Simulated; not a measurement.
# Charge state −1 of V_O-Zn_Mg in MgO (Fm-3m), part 2 of 2

One charge state (−1) of a complex in MgO (Fm-3m), run in a cell of 54 host atoms with 1 site emptied and Zn put on another atom's site.

Plane-wave PAW DFT, r2SCAN; relaxation and single points of a defect supercell at fixed charge in a uniform background.

So far: The starting structure; Geometry, r2SCAN.

**2. Geometry, r2SCAN (continued)**

Level of this step: plane-wave PAW DFT, r2SCAN; relaxation of all atoms of a defect supercell at fixed charge in a uniform background; PAW set soft_1.

Step by step:

```
step  energy less that of the first step (eV)  largest force component (eV/Å)
   1                                   0.0000                          1.2928
   2                                  -0.6990                          0.9680
   3                                  -1.3654                          0.5810
   4                                  -1.4385                          0.2834
   5                                  -1.4455                          0.3250
   6                                  -1.4244                          0.3287
   7                                  -1.4696                          0.0550
   8                                  -1.4705                          0.0200
```

Relaxation step 6 was tried and not accepted.

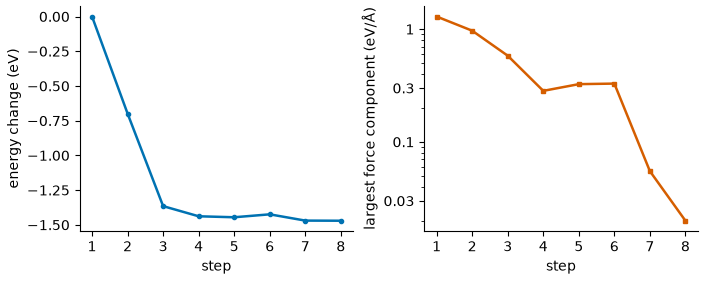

Energy and largest force along the relaxation.

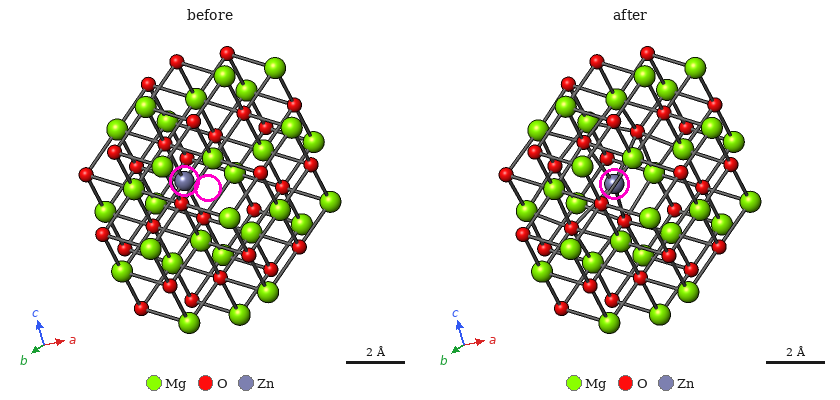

Before and after: the atoms that start within 5 Å of the centre. Zn34, which moves most, is ringed if it is among them. A ring with no atom in it marks the empty centre.

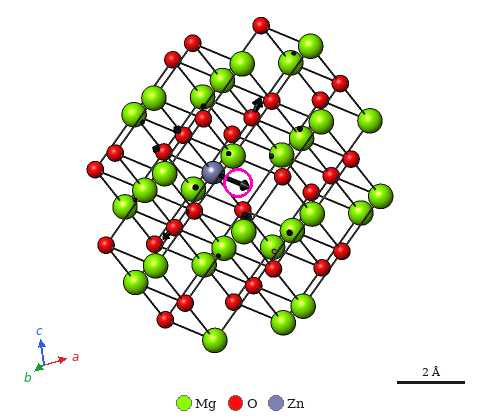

Displacements in the relaxation from the typed sites near the centre, exaggerated; the longest in the cell stands for 0.42 Å. A ring marks the centre wherever it is empty.

The atoms that moved most (Å, from the sites as typed, ahead of the random displacement):

```
atom      dx      dy      dz  length
Zn34  -0.419   0.002   0.002   0.419
 O33   0.034  -0.014   0.169   0.173
 O29   0.035   0.169  -0.014   0.173
 O16   0.014  -0.103  -0.009   0.104
 O12   0.014  -0.009  -0.103   0.104
 O18   0.087  -0.001  -0.001   0.087
Mg50   0.038  -0.001   0.037   0.053
Mg46   0.038   0.037  -0.001   0.053
```

The largest force component ends at 0.0200 eV/Å, within the tolerance of 0.02 eV/Å. The energy fell by 1.47 eV, counted from the randomly displaced start.

Neighbours of the ideal centre at the end:

```
atom  distance (Å)
Zn34         0.633
Mg50         2.368
Mg46         2.369
Mg32         2.385
Mg28         2.386
 O16         2.450
 O12         2.451
 O33         2.519
 O29         2.520
```

**3. Single point on the relaxed structure**

Defect states can disperse in a cell of this size, so the energy is taken again at a 2×2×2 shifted mesh, on the relaxed structure. This run also reports how far each state near the gap is spread, and the spin density at the nuclei.

The sampling is now a 2×2×2 shifted mesh.

Contents of qm1_M1.point/input.yaml:

```yaml
crystal:
  checkpoint: "../qm1_M1.relax.run"
  host: checkpoint
total_charge: -1
basis:
  ecutwfc: 500
  xc_grid: 2
hamiltonian:
  xc: r2scan
  pseudopotentials: { kind: paw, paw: { folder: soft_1 } }
kpoints:
  mp_grid: { grid: [2, 2, 2], shift: [0.5, 0.5, 0.5] }
magnetization:
  spin_polarized: true
  initial_magnetization: 1
  spin_locking: { lock_magnetization: hard }
scf:
  occupations: { method: fermi_dirac, width: 0.01 }
  max_iter: 60
output:
  forces: true
  eigenvalues: true
  charged_corrections:
    epsilon: 3.24
    static_epsilon: 10.37
    defect_position: [0.416667, 0.583333, 0.583333]
  eigenstates: { localisation: true }
  populations: true
  efg: {}
checkpoint:
  read: "../qm1_M1.relax.run"
  write: "../qm1_M1.point.run"
  compress: false
  write_wavefunctions: false
  write_every: 100000
```

On the command line:

```
> dft run input.yaml --threads 4 --pin off --max-ram 15073MiB --backend cpu --events-out ev --progress --plain --runs-dir out
```

Numbers of over 12 decimals in the logs are rounded to 6 here.

The log of the run:

```text
[...]
crystal.checkpoint: the structure is that of <dir>, a `relax` run, at its step 8: its result, under r2scan at a charge of -1 e; 53 atoms read, 0 with a starting moment; crystal.structure_sha256 for this input is
[...]
Crystal: 53 atoms, lattice volume = 502.776 Å³
Basis set: ecut = 500 eV, 12675 PW (Γ), exchange–correlation on 144×144×144 points (8 copies of the dense FFT grid, shifted against one another)
Bands: 268, of which v1, the nominal top of the filled ones, is band 215 counted from 1 (214 counted from 0)
Symmetry: 1 space group operations
[...]
k-points: 4 of 8 (time reversal used)
[...]
Stability of the state it starts from, as read at its close in the collinear treatment: not read, because the mixer in use, unlike msr1, does not test its closes by its own steps (another_mixer); its run was given moments
Starting moments: Σ|m| = 1 μB on 53 of 53 sites; this step starts from the density that it was given
[...]
SCF iter  11: F=-68265.082819 eV  HF=-68265.082819 eV  |F-HF|=5.50e-9  |Δ(HF+E_count)|=   3.80e-8  Δρ=1.34e-6 (↑1.32e-6 ↓1.34e-6)  dr2=2.13e-8  dr2_τ=2.69e-10  dr2_m=3.22e-10  M=1.000 μB ∫|m|=1.116 μB  ethr=2.33e-11  ⟨swp⟩=8.0  Hψ=7578  notcnv=0
SCF 1 converged in 11 iterations: F = -68265.082819 eV  dr2 = 2.13e-8
[...]
this state was not tested for a lower state beside it, because the mixer in use, unlike msr1, does not test its closes by its own steps (another_mixer; see scf.mixing.algorithm and scf.lower_state_search)
SCF converged after 11 iterations
Magnetization: 1.0000 μB (215.0000 up, 214.0000 down)
Absolute magnetization: 1.1180 μB (∫|ρ↑−ρ↓|, with the PAW one-centre terms)
[...]
Per-site moments (μB) at R_I (Å): [(0.00123911, 0.831414), (0.00160933, 0.866963), (0.00160387, 0.829805), [... 50 left out ...]
Free energy (F): -68265.082819 eV
[...]
Internal energy: -68265.082819 eV  (E = F + TS)
E sigma→0 (E₀):  -68265.082819 eV
Fermi energy:    13.504741 (↑ 13.619049, ↓ 11.883976) eV
[...]
--- Forces (eV/Å), atoms counted from 1 ---
  atom   1  Mg     0.00983044     0.00521635     0.00882081
  atom   2  O     -0.02464192     0.01358759     0.01602235
  [... 9 atoms left out ...]
  atom  12  O      0.05163871     0.04853305    -0.16455385
  [... 3 atoms left out ...]
  atom  16  O      0.05272406    -0.16478755     0.04759816
  [... 11 atoms left out ...]
  atom  28  Mg     0.12802616     0.06367825     0.08931957
  atom  29  O      0.00333455    -0.04029036     0.07943181
  [... 2 atoms left out ...]
  atom  32  Mg     0.12599263     0.08853979     0.06129523
  atom  33  O      0.00518948     0.07773994    -0.04010903
  atom  34  Zn    -0.05497839    -0.08990520    -0.09344965
  [... 11 atoms left out ...]
  atom  46  Mg    -0.11435438    -0.12807972    -0.03394960
  [... 3 atoms left out ...]
  atom  50  Mg    -0.11802111    -0.03379608    -0.12817591
  [... 1 atom left out ...]
  atom  52  Mg    -0.00141238     0.04569003     0.04380702
  [... 1 atom left out ...]
  max |Σ_I F_I| component: 2.25e-2 eV/Å
--- PAW observables at the nuclei: V_zz in 10²¹ V/m², potentials from the cell's mean, atoms counted from 1 ---
  [... 22 lines on atoms farther from the defect left out ...]
  atom  12  O  V_zz =    -0.489512   η = 0.9033   by run symmetry: allowed
            electrostatic potential = -624.575847 V   contact ρ = 2154.428404 e/Å³   contact ρ_s (e/Å³): all electrons +0.642588, valence +0.655921
  [... 6 lines on atoms farther from the defect left out ...]
  atom  16  O  V_zz =    -0.488607   η = 0.8981   by run symmetry: allowed
[...]
atom  28  Mg V_zz =    -0.461714   η = 0.4814   by run symmetry: allowed
[...]
atom  29  O  V_zz =    -0.999268   η = 0.3605   by run symmetry: allowed
[...]
atom  32  Mg V_zz =    -0.460895   η = 0.4891   by run symmetry: allowed
[...]
atom  33  O  V_zz =    -1.000908   η = 0.3651   by run symmetry: allowed
[...]
atom  34  Zn V_zz =    -3.012994   η = 0.1716   by run symmetry: allowed
[...]
atom  46  Mg V_zz =    +0.497895   η = 0.8249   by run symmetry: allowed
[...]
atom  50  Mg V_zz =    +0.498484   η = 0.8245   by run symmetry: allowed
[...]
atom  52  Mg V_zz =    -0.331250   η = 0.9007   by run symmetry: allowed
[...]
--- Charged-cell corrections in eV (Makov–Payne, q = -1.000 e, ε = 3.240 of the electrons, 10.370 with the ions) ---
[...]
E_corr1          = +0.807157  (monopole, q²α_M/2εL)
  F Makov-Payne    = n/a  (the rows are of the electrons' constant alone; dft place-levels tells what screens the charge)
[...]
--- Band table (eV; the first three rows and the last of 8) ---
[...]
[... further k-points left out ...]
--- Löwdin populations: 53 sites ---
  site symbol       q [e]    m [muB]
     0     Mg      8.4406     0.0027
     1      O      7.4303     0.0021
  [... 9 atoms left out ...]
    11      O      7.4320     0.0183
  [... 3 atoms left out ...]
    15      O      7.4320     0.0184
  [... 11 atoms left out ...]
    27     Mg      8.5687     0.0266
    28      O      7.4373     0.0316
  [... 2 atoms left out ...]
    31     Mg      8.5687     0.0266
    32      O      7.4373     0.0316
    33     Zn     11.2539     0.2854
  [... 11 atoms left out ...]
    45     Mg      8.5531     0.0028
  [... 3 atoms left out ...]
    49     Mg      8.5531     0.0028
  [... 1 atom left out ...]
    51     Mg      8.4542     0.0116
  [... 1 atom left out ...]
  spilling = 0.009925 (of n_electrons = 429.000000)
```

Run time: 2.3 min. Hardware: 4 threads of Arm Neoverse V2, shared host; peak memory 3.9 GiB.

In the SCF lines HF is the Harris–Foulkes energy and dr2 the Hartree energy of the density residual, in eV; the loop may stop once dr2 is under the threshold and the program's other checks hold. Hψ counts applications of the Hamiltonian.

Under r2SCAN at a 2×2×2 shifted mesh the largest force component on this structure is 0.16 eV/Å, so it isn't at rest in these settings.

States next to the filling edge at the first k-point, on the run's own zero (eigenstates.tsv). The participation number counts the atoms that a state is spread over, of 53; bands count from 0.

```
spin  band  energy (eV)  occupation  participation  largest share on  share
down   208        7.192        1.00           23.5               O47   0.07
down   209        7.266        1.00           16.7               O18   0.18
down   210        7.488        1.00           22.7               O12   0.08
down   211        7.564        1.00           13.3               O18   0.21
down   212        7.689        1.00            9.7               O29   0.17
down   213        9.697        1.00            9.1              Zn34   0.27
down   214       13.823        0.00           36.6              Zn34   0.09
down   215       14.433        0.00           15.2              Zn34   0.20
down   216       14.880        0.00           18.0              Zn34   0.13
down   217       14.954        0.00           13.7              Zn34   0.16
down   218       16.029        0.00           49.4              Zn34   0.04
  up   209        7.240        1.00           17.6               O18   0.17
  up   210        7.459        1.00           22.8               O12   0.08
  up   211        7.533        1.00           15.1               O18   0.19
  up   212        7.606        1.00           11.1               O29   0.15
  up   213        9.393        1.00           10.8              Zn34   0.23
  up   214       13.165        1.00           10.9              Zn34   0.23
  up   215       14.062        0.00           41.1              Zn34   0.08
  up   216       14.677        0.00           18.3              Zn34   0.13
  up   217       14.724        0.00           13.7              Zn34   0.15
  up   218       15.936        0.00           45.5              Zn34   0.06
  up   219       16.061        0.00           23.5              Zn34   0.14
```

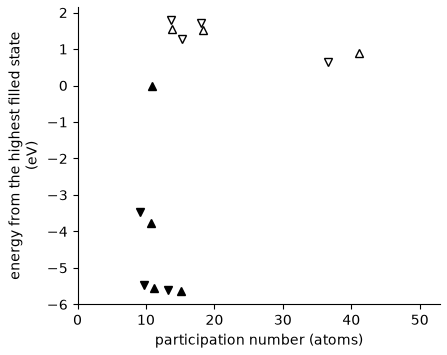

States next to the filling edge at the first k-point: energy against spread. Filled marks are occupied, open marks empty; triangles up and down are the spins.

Under r2SCAN at the first k-point of a 2×2×2 shifted mesh, the highest filled state is spin up, spread over 11 of 53 atoms, and the lowest empty one, 0.66 eV above it, is spin down, spread over 37 of 53 atoms.

Valence electrons by atom (Löwdin), nearest atoms first, with the excess over far atoms of the same element, which can also hold differences between inequivalent host sites (the log counts sites from 0):

```
atom  distance from the centre (Å)  electrons  excess
Zn34                          0.63     11.254       -
Mg50                          2.37      8.553   0.113
Mg46                          2.37      8.553   0.113
Mg32                          2.38      8.569   0.128
Mg28                          2.39      8.569   0.128
 O16                          2.45      7.432  -0.002
 O12                          2.45      7.432  -0.002
 O33                          2.52      7.437   0.004
```

The largest moments in the atoms' spheres: Zn34 0.12, O33 0.04, O29 0.04, Mg44 0.03, O22 0.02, O26 0.02 μB.

Isotropic hyperfine couplings from the contact spin densities (Fermi contact term with core polarisation, no dipolar part), the largest:

```
atom  isotope  distance from the centre (Å)  contact spin density (e/Å³)  A (MHz)
Zn34     67Zn                          0.63                         24.9   1032.3
 O33      17O                          2.52                         1.14   -102.6
 O29      17O                          2.52                         1.14   -102.4
Mg44     25Mg                          3.15                         1.81    -73.6
 O22      17O                          3.80                        0.644    -57.9
 O26      17O                          3.80                        0.644    -57.9
 O16      17O                          2.45                        0.644    -57.8
 O12      17O                          2.45                        0.643    -57.7
 O18      17O                          3.24                        0.557    -50.1
 O39      17O                          3.78                        0.437    -39.3
```

From the caveats of place-levels on the r2SCAN run of this state at a 2×2×2 shifted mesh, each cut to its opening words:

- charge −1 (1 μB): a band-filling correction moves a carrier to the host's band edge, which changes its energy by -0.120 eV
- charge −1 (1 μB): its alignment with the host at atomic sites is doubtful: the cell is too small to show whether the defect's potential has decayed: take a larger one
- charge −1 (1 μB): the far atoms show a dipole or second moment of the defect's charge, for which the correction takes or leaves out 1.063 eV: further moments aren't read, and [...]
- charge −1 (1 μB): flagged: stability check not made

**4. What came out**

| Item | Value |
| --- | --- |
| charge | −1 |
| total moment | 1.00 μB, locked in the input |
| energy gained in the first finished relaxation of this state as set up | 1.47 eV, from the randomly displaced start |
| largest displacement from the ideal sites | 0.42 Å |
| atoms nearest to the centre | Zn 0.63, Mg 2.37, Mg 2.37, Mg 2.38, Mg 2.39, O 2.45, O 2.45 Å |
| highest filled state at the first k-point | spin up, spread over 11 of 53 atoms |
| lowest empty state at the first k-point | 0.66 eV above it, spin down, spread over 37 of 53 atoms |

At charge −1 the cell relaxes by 1.47 eV from its start (a figure that depends in part on that start) in its first finished relaxation; after the last one (r2SCAN) atoms stand up to 0.42 Å from the ideal sites; at the first k-point the highest filled state is spread over 11 of 53 atoms and the lowest empty one lies 0.66 eV above it. place-levels (r2SCAN) holds charge −1 at 1 μB, and puts (0/−1) at 6.02 eV (with band filling) above the valence top, with a gap of 5.68 eV. The energy fell by 1.471 eV from the randomly displaced start; against the sites as typed, Zn34 ends farthest off, by 0.42 Å. Against a neutral run at the same places, place-levels reads the difference in charge as narrow (1.19 Å where it is widest against the cell, wide from 1.26 Å); the carrier so read can be that of either run. Under r2SCAN at a 2×2×2 shifted mesh, the place-levels run that reads this state adds a band-filling term of -0.12 eV, which it does where it finds carriers beyond a band edge of the host. Limits: the images are only 8.9 Å apart; r2SCAN makes the gap too small and tends to spread out bound carriers; force components of up to 0.16 eV/Å remain in a run at the final settings.

[Logs are printed without paths, hosts, clocks, repeated set-up lines and the standing remarks that a program may print on its own settings, such as how far it seeks lower states.]

[Hosts, paths, dates, database ids (printed as entryN), source tags and the programs' standing remarks are cut or masked in the printed files.]

[A defect's name tells the site on which it was built; relaxed atoms can leave that site.]

[For some hosts the program warned that the k-mesh of the response run may be too coarse for force constants and the static dielectric constant; such warnings are not shown here.]
